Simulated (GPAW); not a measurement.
# The band structure of MgSe

MgSe, hexagonal, space group P6₃mc (No. 186), with a = 4.221 Å and c = 6.817 Å. The plot shows bands computed with LDA in GPAW (a plane-wave cutoff of 450 eV). Dots are the computed points. Zero is the top of the valence band.

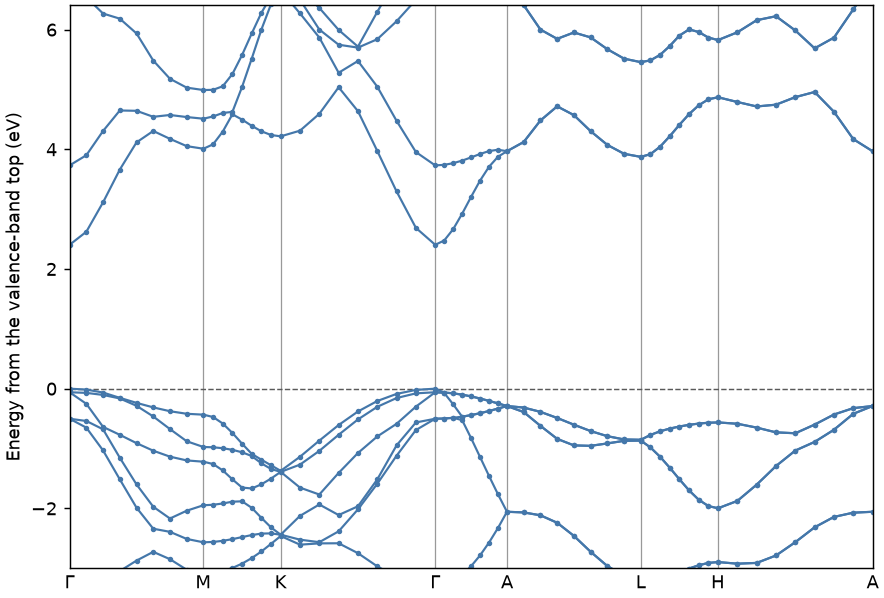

Both band edges lie at Γ on this path. The gap is 2.40 eV and direct on this path, to within 0.01 eV. Gaps from LDA tend to fall short of measured ones, often by a third or more. The run leaves out spin–orbit coupling, which splits some of these bands by up to a few tenths of an eV. MgSe normally takes another structure (Fm3̄m).

```
point  highest filled (eV)  lowest empty (eV)  difference (eV)
    Γ                 0.00               2.40             2.40
    M                −0.43               4.01             4.44
    K                −1.37               4.22             5.59
    A                −0.29               3.97             4.26
    L                −0.85               3.87             4.73
    H                −0.56               4.87             5.43
```

Wall times in the study that this comes from, which may hold more runs than are used here (GPAW, LDA, MgSe, 4 atoms, cutoff 450 eV), all on 4 MPI ranks of Arm Neoverse V1, shared host:

| run | k-mesh | wall time |
| --- | --- | --- |
| SCF | 6×6×4 | 8.9 s |
| bands | – | 19 s |

Each time is that of one step. Some steps read the files of earlier runs, which need not all be listed here.
